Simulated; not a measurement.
# C2H6AlN: taking an electron away

Aim: the vertical ionisation energy of C2H6AlN, as cation minus neutral at the neutral's geometry, on several levels, and how well −ε(HOMO) stands in for it.

The runs use an electronic-structure code, Gaussian basis; unrestricted cation, the program's frozen cores in correlated methods.

Levels to be run: UKS PBE-D4/def2-TZVPP; UKS r2SCAN-D4/def2-TZVPP; UKS PBE0-D4/def2-TZVPP; UKS B3LYP-D4/def2-TZVPP; UKS wB97X-V/def2-TZVPP; UKS wB97M-V/def2-TZVPP; UKS B2PLYP/def2-TZVPP; UHF-CCSD(T)/def2-TZVPP; UHF-MP2/def2-QZVPP; extrapolation to the limit; then −ε(HOMO) from the neutral's earlier runs with LDA (SPW92), PBE-D4, revPBE-D4, BLYP-D4, r2SCAN-D4, B97M-V, PBE0-D4, B3LYP-D4, r2SCANh-D4, r2SCAN0-D4, HSE06-D4, BHLYP-D4, CAM-B3LYP-D4, LC-ωPBE, ωB97X-V, ωB97M-V.

1 further run of the same task is left out (it didn't finish).

### Step 1. Structure used throughout

The geometry comes from an earlier relaxation with PBE0-D4 in a triple-zeta def2 set; it is a stationary point, not always the lowest conformer.

SMILES `CC#[N+][AlH3-]`, 10 atoms, charge 0, spin multiplicity 1.

Atoms are counted from 1 here; the program's logs count them from 0.

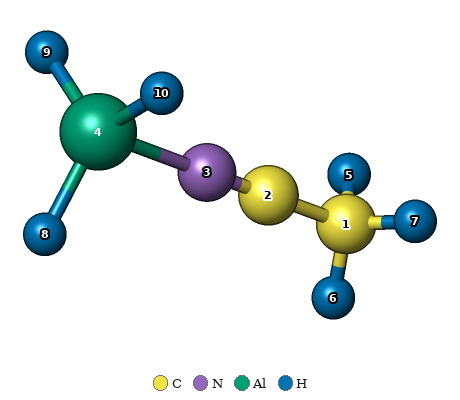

The structure; carbon yellow, nitrogen purple, aluminium teal, hydrogen blue; atoms are numbered from 1 in the order of the file.

### Step 2. Cation, UKS PBE-D4/def2-TZVPP

File in.yaml:

```yaml
crystal:
  periodic: [false, false, false]
  atoms:
    - {symbol: C, position_ang: [-0.999485, 1.544275, -1.216615]}
    - {symbol: C, position_ang: [-0.344544, 0.533473, -0.424361]}
    - {symbol: N, position_ang: [0.175329, -0.267746, 0.204018]}
    - {symbol: Al, position_ang: [1.099639, -1.682268, 1.317887]}
    - {symbol: H, position_ang: [-1.498882, 2.258542, -0.560028]}
    - {symbol: H, position_ang: [-1.738390, 1.077149, -1.869667]}
    - {symbol: H, position_ang: [-0.261072, 2.068992, -1.824979]}
    - {symbol: H, position_ang: [0.538134, -2.991143, 0.588623]}
    - {symbol: H, position_ang: [0.490976, -1.317101, 2.751959]}
    - {symbol: H, position_ang: [2.621295, -1.275272, 1.036162]}
basis:
  gaussian: {orbitals: def2-TZVPP}
total_charge: 1
magnetization: {spin_polarized: true, initial_magnetization: 1}
hamiltonian: {xc: pbe, dispersion: d4}
```

On the command line:

```bash
$ dft run in.yaml --threads 2 --pin off --events-out ev --progress --plain --max-ram 22528MiB --backend cpu
```

Output:

```text
Functional definition: PBE
  name "PBE"
  cite "Perdew, Burke & Ernzerhof, Phys. Rev. Lett. 77, 3865 (1996) doi:10.1103/PhysRevLett.77.3865"
  parent pbe
  parameter kappa = 0.804
  parameter beta = 0.06672455060314922
  exchange = pbe_x(kappa = kappa, mu = beta*pi^2/3)
  correlation = pbe_c(beta = beta)
1138 factors; their error is unknown
mean field evaluation 1: about -10223.7942 eV, gradient 6.4e1 eV
mean field evaluation 2: about -10172.6323 eV, gradient 1.1e2 eV
mean field evaluation 4: about -10238.0688 eV, gradient 2.4e1 eV
mean field evaluation 8: about -10241.4248 eV, gradient 7.2e0 eV
mean field evaluation 16: about -10241.9769 eV, gradient 2.8e-1 eV
mean field evaluation 32: about -10241.9771 eV, gradient 4.8e-3 eV
mean field -10241.97720301 eV, -376.3857199491 hartree, gradient 4.9e-6 eV, S^2 0.756317; 6 other end points of the search recorded, 0 dependent functions left out
reference -10241.97725325 eV, -376.3857217955 hartree; 19, 18 occupied and 200, 201 virtual orbitals, 1138 factors
Total energy: -10242.10562033 eV, -376.3904391986 hartree
```

Wall time 13 s (2 threads of AMD EPYC 7R13, shared host); peak memory 0.51 GiB.

Less the neutral's -10251.2868 eV (earlier run), this gives 9.181 eV. ⟨S²⟩ = 0.756.

### Step 3. Cation, UKS r2SCAN-D4/def2-TZVPP

in.yaml, as its differences from that of step 2:

```diff
@@ -17,2 +17,2 @@
 magnetization: {spin_polarized: true, initial_magnetization: 1}
-hamiltonian: {xc: pbe, dispersion: d4}
+hamiltonian: {xc: r2scan, dispersion: d4}
```

The command is unchanged.

Output, shortened:

```text
Functional definition: r2SCAN
  name "r2SCAN"
  cite "Furness, Kaplan, Ning, Perdew & Sun, J. Phys. Chem. Lett. 11, 8208 (2020) doi:10.1021/acs.jpclett.0c02405"
  cite "Furness, Kaplan, Ning, Perdew & Sun, J. Phys. Chem. Lett. 11, 9248 (2020) doi:10.1021/acs.jpclett.0c03077"
  parent r2scan
[...]
1138 factors; their error is unknown
[...]
mean field -10247.55635056 eV, -376.5907498401 hartree, gradient 6.1e-6 eV, S^2 0.765656; 3 other end points of the search recorded, 0 dependent functions left out
reference -10247.55636956 eV, -376.5907505383 hartree; 19, 18 occupied and 200, 201 virtual orbitals, 1138 factors
Total energy: -10247.58860563 eV, -376.5919351918 hartree
```

Wall time 25 s (2 threads of AMD EPYC 7R13, shared host); peak memory 0.56 GiB.

Less the neutral's -10256.8536 eV (earlier run), this gives 9.265 eV. ⟨S²⟩ = 0.766.

### Step 4. Cation, UKS PBE0-D4/def2-TZVPP

in.yaml, as its differences from that of step 3:

```diff
@@ -17,2 +17,2 @@
 magnetization: {spin_polarized: true, initial_magnetization: 1}
-hamiltonian: {xc: r2scan, dispersion: d4}
+hamiltonian: {xc: pbe0, dispersion: d4}
```

Launched as before.

Output:

```text
Functional definition: PBE0
  name "PBE0"
  cite "Adamo & Barone, J. Chem. Phys. 110, 6158 (1999) doi:10.1063/1.478522"
  cite "Perdew, Burke & Ernzerhof, Phys. Rev. Lett. 77, 3865 (1996) doi:10.1103/PhysRevLett.77.3865"
  parent pbe
  parameter a = 0.25
  parameter kappa = 0.804
  parameter beta = 0.06672455060314922
  exchange = (1 - a)*pbe_x(kappa = kappa, mu = beta*pi^2/3) + a*exact_x
  correlation = pbe_c(beta = beta)
1169 factors; their error is unknown
mean field evaluation 1: about -10231.7071 eV, gradient 5.0e1 eV
mean field evaluation 2: about -10215.8705 eV, gradient 6.6e1 eV
mean field evaluation 4: about -10242.4032 eV, gradient 6.8e0 eV
mean field evaluation 8: about -10242.6784 eV, gradient 1.5e-1 eV
mean field evaluation 16: about -10242.6914 eV, gradient 5.3e-3 eV
mean field evaluation 32: about -10242.6817 eV, gradient 5.2e-1 eV
mean field -10242.69139631 eV, -376.4119660689 hartree, gradient 7.7e-6 eV, S^2 0.763597; 3 other end points of the search recorded, 0 dependent functions left out
reference -10242.69143422 eV, -376.4119674621 hartree; 19, 18 occupied and 200, 201 virtual orbitals, 1169 factors
Total energy: -10242.79964218 eV, -376.4159440313 hartree
```

It took 31 s on 2 threads of AMD EPYC 7R13, shared host; peak memory 0.81 GiB.

Less the neutral's -10252.2221 eV (earlier run), this gives 9.422 eV. ⟨S²⟩ = 0.764.

### Step 5. Cation, UKS B3LYP-D4/def2-TZVPP

in.yaml, as its differences from that of step 4:

```diff
@@ -17,2 +17,2 @@
 magnetization: {spin_polarized: true, initial_magnetization: 1}
-hamiltonian: {xc: pbe0, dispersion: d4}
+hamiltonian: {xc: {name: B3LYP}, dispersion: d4}
```

The command is unchanged.

Output, shortened:

```text
Functional definition: B3LYP
  name "B3LYP"
  cite "Stephens, Devlin, Chabalowski & Frisch, J. Phys. Chem. 98, 11623 (1994) doi:10.1021/j100096a001"
  cite "Becke, Phys. Rev. A 38, 3098 (1988) doi:10.1103/PhysRevA.38.3098"
  cite "Lee, Yang & Parr, Phys. Rev. B 37, 785 (1988) doi:10.1103/PhysRevB.37.785"
  cite "Vosko, Wilk & Nusair, Can. J. Phys. 58, 1200 (1980) doi:10.1139/p80-159"
[...]
1162 factors; their error is unknown
[...]
mean field -10251.33240157 eV, -376.7295171551 hartree, gradient 1.4e-5 eV, S^2 0.761295; 3 other end points of the search recorded, 0 dependent functions left out
reference -10251.33269826 eV, -376.7295280580 hartree; 19, 18 occupied and 200, 201 virtual orbitals, 1162 factors
Total energy: -10251.53903760 eV, -376.7371108889 hartree
```

Wall time 20 s (2 threads of AMD EPYC 7R13, shared host); peak memory 0.61 GiB.

Less the neutral's -10261.0193 eV (earlier run), this gives 9.480 eV. ⟨S²⟩ = 0.761.

### Step 6. Cation, UKS wB97X-V/def2-TZVPP

in.yaml, as its differences from that of step 5:

```diff
@@ -17,2 +17,2 @@
 magnetization: {spin_polarized: true, initial_magnetization: 1}
-hamiltonian: {xc: {name: B3LYP}, dispersion: d4}
+hamiltonian: {xc: {name: wB97X-V}}
```

Same command.

Output, shortened:

```text
Functional definition: wB97X-V
  name "wB97X-V"
  cite "Mardirossian & Head-Gordon, Phys. Chem. Chem. Phys. 16, 9904 (2014) doi:10.1039/C3CP54374A"
  cite "Becke, J. Chem. Phys. 107, 8554 (1997) doi:10.1063/1.475007"
  cite "Vydrov & Van Voorhis, J. Chem. Phys. 133, 244103 (2010) doi:10.1063/1.3521275"
[...]
      + integral(e_c_pw_opposite_spin*poly(b97_u_opposite, cos0, cos1)) + vv10(b, c)
1157 factors; their error is unknown
297 factors; integrals over basis functions are off by at most 1.1e-5 eV
[...]
mean field -10247.90751567 eV, -376.6036549199 hartree, gradient 2.3e-6 eV, S^2 0.764917; 4 other end points of the search recorded, 0 dependent functions left out
reference -10247.90751338 eV, -376.6036548356 hartree; 19, 18 occupied and 200, 201 virtual orbitals, 1157 factors
Total energy: -10247.90751338 eV, -376.6036548356 hartree
```

Run time: 64 s. Hardware: 2 threads of AMD EPYC 7R13, shared host; peak memory 1 GiB.

The neutral molecule at this level: -10257.5971 eV. Difference: 9.690 eV. ⟨S²⟩ = 0.765.

### Step 7. Cation, UKS wB97M-V/def2-TZVPP

in.yaml, as its differences from that of step 6:

```diff
@@ -17,2 +17,2 @@
 magnetization: {spin_polarized: true, initial_magnetization: 1}
-hamiltonian: {xc: {name: wB97X-V}}
+hamiltonian: {xc: {name: wB97M-V}}
```

The command is unchanged.

Output, shortened:

```text
Functional definition: wB97M-V
  name "wB97M-V"
  cite "Mardirossian & Head-Gordon, J. Chem. Phys. 144, 214110 (2016) doi:10.1063/1.4952647"
  cite "Becke, J. Chem. Phys. 107, 8554 (1997) doi:10.1063/1.475007"
  cite "Vydrov & Van Voorhis, J. Chem. Phys. 133, 244103 (2010) doi:10.1063/1.3521275"
  # Of w^i u^j: cxij and so on, Table III.
[...]
  gx(w, u) = 1 - cx + cx01*u + cx10*w
  gss(w, u) = css00 + css04*u^4 + css10*w + css20*w^2 + css43*w^4*u^3
  gos(w, u) = cos00 + cos10*w + (cos20 + cos21*u)*w^2 + (cos60 + cos61*u)*w^6
[...]
      + integral(e_c_pw_mod_opposite_spin*gos(b97_w_opposite, b97_u_opposite)) + vv10(b, c)
1141 factors; their error is unknown
297 factors; integrals over basis functions are off by at most 1.1e-5 eV
[...]
mean field -10247.92722290 eV, -376.6043791470 hartree, gradient 6.2e-6 eV, S^2 0.761019; 4 other end points of the search recorded, 0 dependent functions left out
reference -10247.92728348 eV, -376.6043813735 hartree; 19, 18 occupied and 200, 201 virtual orbitals, 1141 factors
Total energy: -10247.92728348 eV, -376.6043813735 hartree
```

It took 59 s on 2 threads of AMD EPYC 7R13, shared host; peak memory 1.1 GiB.

The neutral molecule at this level: -10257.5525 eV. Difference: 9.625 eV. ⟨S²⟩ = 0.761.

### Step 8. Cation, UKS B2PLYP (frozen core)/def2-TZVPP

in.yaml, as its differences from that of step 7:

```diff
@@ -17,2 +17,2 @@
 magnetization: {spin_polarized: true, initial_magnetization: 1}
-hamiltonian: {xc: {name: wB97M-V}}
+hamiltonian: {xc: {name: B2PLYP}}
```

Same command.

Output, shortened:

```text
Functional definition: B2PLYP
  name "B2PLYP"
  cite "Grimme, J. Chem. Phys. 124, 034108 (2006) doi:10.1063/1.2148954"
  cite "Becke, Phys. Rev. A 38, 3098 (1988) doi:10.1103/PhysRevA.38.3098"
  cite "Lee, Yang & Parr, Phys. Rev. B 37, 785 (1988) doi:10.1103/PhysRevB.37.785"
[...]
1275 factors; integrals over basis functions are off by at most 1.3e-3 eV
[...]
mean field -10238.70352028 eV, -376.2654143276 hartree, gradient 1.9e-6 eV, S^2 0.785843; 6 other end points of the search recorded, 0 dependent functions left out
8 core orbitals not correlated: weight in the atoms' cores, before any rotation towards them, 1.000 or more for the frozen orbitals, at most 0.000 for the correlated occupied ones
reference -10238.70371188 eV, -376.2654213688 hartree; 11, 10 occupied and 200, 201 virtual orbitals, 1275 factors
second order -19.60637864 eV of doubles, -0.00000000 eV of singles
Total energy: -10243.99743411 eV, -376.4599620726 hartree
```

Wall time 35 s (2 threads of AMD EPYC 7R13, shared host); peak memory 0.66 GiB.

Less the neutral's -10253.5573 eV (earlier run), this gives 9.560 eV. ⟨S²⟩ = 0.786.

### Step 9. Cation, UHF-CCSD(T)/def2-TZVPP

in.yaml, as its differences from that of step 8:

```diff
@@ -17,2 +17,3 @@
 magnetization: {spin_polarized: true, initial_magnetization: 1}
-hamiltonian: {xc: {name: B2PLYP}}
+correlation: {method: ccsd_t}
+scf: {omitted_lower_state_checks: [cluster_reference]}
```

On the command line:

```bash
$ dft run in.yaml --threads 2 --pin off --events-out ev --progress --plain --max-ram 22528MiB --backend cuda --devices 0, --max-vram 18GiB
```

Output, shortened:

```text
Functional definition: HF
  name "HF"
  cite "Fock, Z. Phys. 61, 126 (1930) doi:10.1007/BF01340294"
  parent pbe
[...]
1275 factors; integrals over basis functions are off by at most 1.3e-3 eV
[...]
mean field -10213.00299461 eV, -375.3209374299 hartree, gradient 3.0e-6 eV, S^2 0.774047; 7 other end points of the search recorded, 0 dependent functions left out
8 core orbitals not correlated: weight in the atoms' cores, before any rotation towards them, 1.000 or more for the frozen orbitals, at most 0.000 for the correlated occupied ones
reference -10213.00299461 eV, -375.3209374299 hartree; 11, 10 occupied and 200, 201 virtual orbitals, 1275 factors
second order -15.84405360 eV of doubles, -0.00000000 eV of singles
cycle   1  -16.10882939 eV  change   -2.6e-1 eV  update   1.1e-1
[...]
cycle  12  -16.83847671 eV  change    2.0e-5 eV  update   1.9e-5
perturbative correction -0.74186446 eV, -0.0272630162 hartree
Total energy: -10230.58333578 eV, -375.9670030515 hartree
Checks for a lower state left out: cluster_reference
```

It took 20 s on 1 × H100 (card shared with other runs) with 2 threads of AMD EPYC 7R13, shared host; peak host memory 0.85 GiB.

The neutral molecule at this level: -10240.3472 eV. Difference: 9.764 eV. ⟨S²⟩ = 0.774. T1 = 0.025 (report).

### Step 10. Cation, UHF-MP2/def2-QZVPP

in.yaml, as its differences from that of step 9:

```diff
@@ -14,6 +14,6 @@
 basis:
-  gaussian: {orbitals: def2-TZVPP}
+  gaussian: {orbitals: "def2-QZVPP.json"}
 total_charge: 1
 magnetization: {spin_polarized: true, initial_magnetization: 1}
-correlation: {method: ccsd_t}
+correlation: {method: mp2}
 scf: {omitted_lower_state_checks: [cluster_reference]}
```

Same command.

Output, shortened:

```text
Functional definition: HF
  name "HF"
  cite "Fock, Z. Phys. 61, 126 (1930) doi:10.1007/BF01340294"
  parent pbe
[...]
2478 factors; integrals over basis functions are off by at most 6.2e-4 eV
[...]
mean field -10213.37347914 eV, -375.3345524851 hartree, gradient 2.3e-6 eV, S^2 0.774144; 7 other end points of the search recorded, 0 dependent functions left out
8 core orbitals not correlated: weight in the atoms' cores, before any rotation towards them, 1.000 or more for the frozen orbitals, at most 0.000 for the correlated occupied ones
reference -10213.37347914 eV, -375.3345524851 hartree; 11, 10 occupied and 402, 403 virtual orbitals, 2478 factors
second order -16.88283207 eV of doubles, -0.00000000 eV of singles
Total energy: -10230.25631121 eV, -375.9549851201 hartree
Checks for a lower state left out: cluster_reference
```

It took 27 s on 1 × H100 (card shared with other runs) with 2 threads of AMD EPYC 7R13, shared host; peak host memory 0.97 GiB.

### Step 11. The basis-set limit

No new run: Hartree-Fock is extrapolated as exp(−7.88√X) and correlation as X^−2.97, with X = 3 and 4; only MP2 was run in the larger set, so CCSD(T) minus MP2 is added from the smaller one.

```csv
level,energy at the limit (eV)
HF,-10213.4245
MP2,-10231.0768
CCSD,-10232.0712
CCSD(T),-10232.8131
```

The neutral's limit, from its own earlier runs, is -10242.6522 eV in the additive form (MP2 limit plus CCSD(T) minus MP2 in triple zeta), in which the cation has -10232.8131 eV.

### Step 12. Ionisation energies side by side

Differences are taken before rounding.

```csv
method,ionisation energy (eV),from CCSD(T)/CBS (eV),time
PBE-D4,9.18,-0.66,15 s
r2SCAN-D4,9.26,-0.57,29 s
PBE0-D4,9.42,-0.42,33 s
B3LYP-D4,9.48,-0.36,23 s
ωB97X-V,9.69,-0.15,71 s
ωB97M-V,9.63,-0.21,69 s
B2PLYP,9.56,-0.28,39 s
HF/def2-TZVPP,8.94,-0.90,
MP2/def2-TZVPP,9.76,-0.08,
CCSD/def2-TZVPP,9.77,-0.07,
CCSD(T)/def2-TZVPP,9.76,-0.08,23 s (GPU)
CCSD(T)/CBS,9.84,0,67 s (GPU)
```

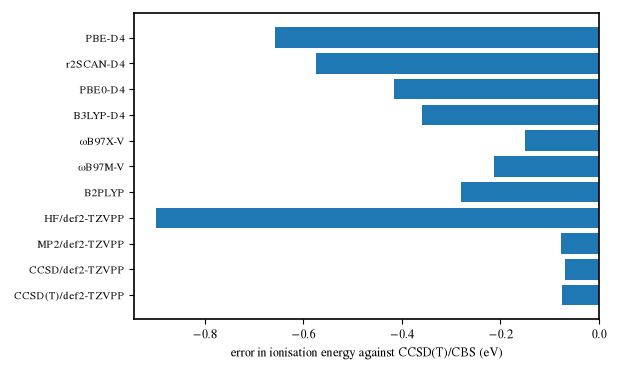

Error of each method against CCSD(T)/CBS.

Some runs used a GPU and others CPU threads alone; cost is compared among the CPU runs only.

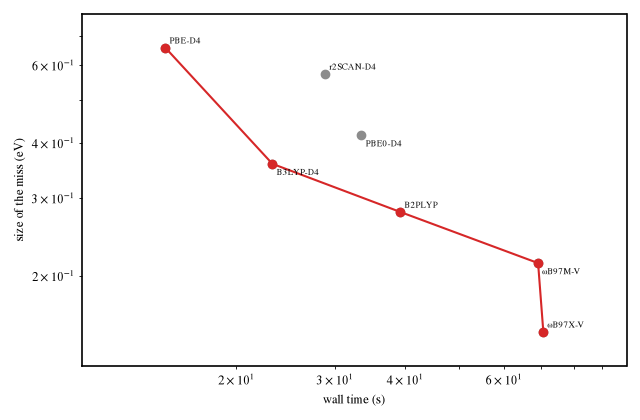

Miss against cost. Red marks the levels that no quicker level drawn beats. Times are from a shared host.

Times add the cation's run and the neutral's; HF, MP2 and CCSD come out of the CCSD(T) runs.

Orbital estimates, from the neutral's runs:

```csv
functional,−ε(HOMO) (eV),by energy difference (eV)
LDA (SPW92),6.00,
PBE-D4,5.95,9.18
revPBE-D4,5.92,
BLYP-D4,5.85,
r2SCAN-D4,6.22,9.26
B97M-V,6.32,
PBE0-D4,7.15,9.42
B3LYP-D4,6.97,9.48
r2SCANh-D4,6.66,
r2SCAN0-D4,7.34,
HSE06-D4,6.75,
BHLYP-D4,8.32,
CAM-B3LYP-D4,8.54,
LC-ωPBE,9.93,
ωB97X-V,9.58,9.69
ωB97M-V,9.36,9.63
```

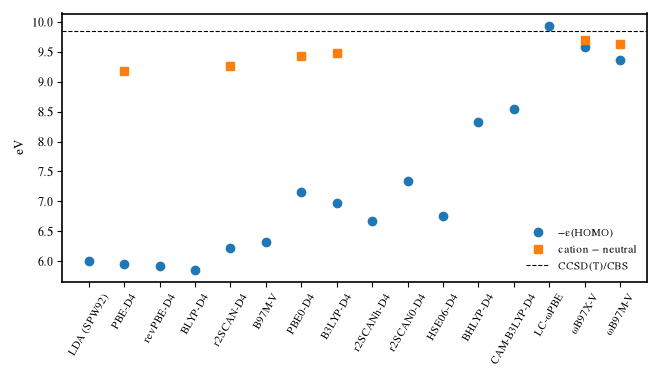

Orbital estimates and energy differences by functional.

### Step 13. What came out

```
                        quantity               value
  ionisation energy, CCSD(T)/CBS             9.84 eV
nearest functional by difference  ωB97X-V (-0.15 eV)
                nearest −ε(HOMO)  LC-ωPBE (+0.10 eV)
                 −ε(HOMO) of PBE             5.95 eV
                T1 of the cation               0.025
```

**Reading.** By cation minus neutral, the functionals miss by 0.66 eV at most. −ε(HOMO) of PBE misses by 3.9 eV, since self-interaction lifts the level. Among orbital estimates LC-ωPBE comes nearest. Hartree-Fock falls 0.90 eV short, as the neutral has more correlation energy than the cation. The cation may have settled in a state other than its lowest; no search over hole states beyond the program's own was made.

ωB97X-V reaches 0.15 eV from the reference in 71 s; the quickest level in the cost chart, PBE-D4, takes 15 s and misses by 0.66 eV.
